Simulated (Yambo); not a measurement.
System: wurtzite CuI, space group P6_3mc, 4 atoms in the cell; a = 4.310 Å, c = 7.090 Å (hexagonal axes). Starting point: PBEsol, PseudoDojo 0.4.1 SR PBEsol standard, no spin polarisation, no spin-orbit coupling, 3×3×2 k mesh, 1252 eV cutoff, fixed occupations (Yambo). Many-body step: HF with cutoff of exchange and Vxc 92 Ry.

In PBEsol the smallest gap over these k points is 0.97 eV, with direct gaps of 0.97 eV at Γ, 2.43 eV at A and 4.18 eV at H.

**What does HF give?**

Over the k points that were corrected, the smallest gap goes from 0.97 eV in PBEsol (direct at Γ) to 10.88 eV in HF (direct at Γ), a change of +9.91 eV (+1023 %). Counted from the valence top, the lowest empty level moves by +9.91 eV at Γ, +10.11 eV at A and +9.80 eV at H; over the 6 points that were corrected the shifts run from +9.05 to +10.11 eV: a spread of 1.06 eV on a mean of 9.72 eV, so one scissor shift doesn't describe this level. Only two empty levels a point were corrected, so a higher one could drop under them. The top filled level also moves against the valence top, by −1.94 eV at K.

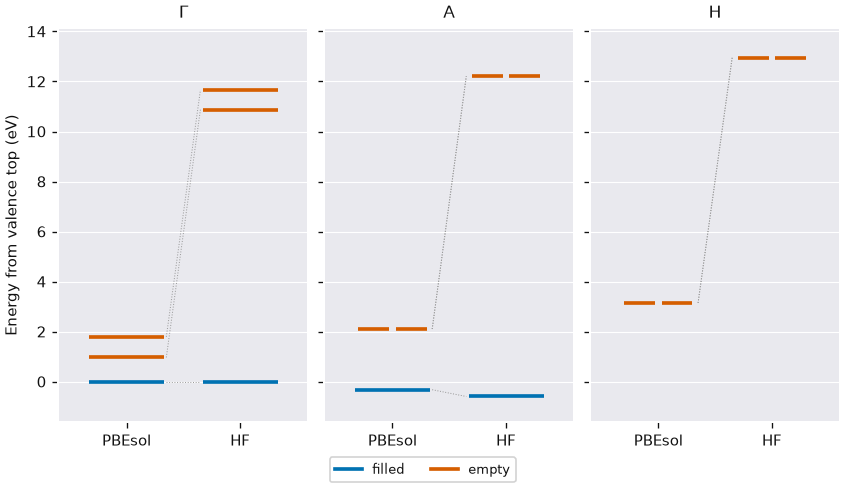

Levels at Γ, A and H in PBEsol and in HF, each set counted from its own valence top. Only the states that were corrected are drawn, so degenerate partners can be missing.

```csv
k point,PBEsol direct gap (eV),HF direct gap (eV)
Γ,0.97,10.88
A,2.43,12.80
H,4.18,15.13
```

Hartree-Fock has no screening and overstates gaps by far. The k mesh is coarse (spacing up to 0.56 Å⁻¹), so the values aren't converged. An odd mesh through Γ misses points on the zone boundary, where band edges often lie. Spin-orbit coupling is left out, which matters for I. The usual form of CuI is zincblende.

Cost: the Yambo run behind this (4 atoms in its input) needed 5.8 s of wall time on one thread of Arm Neoverse V1. The host was shared, so the time is rough. The ground-state run before it isn't counted.
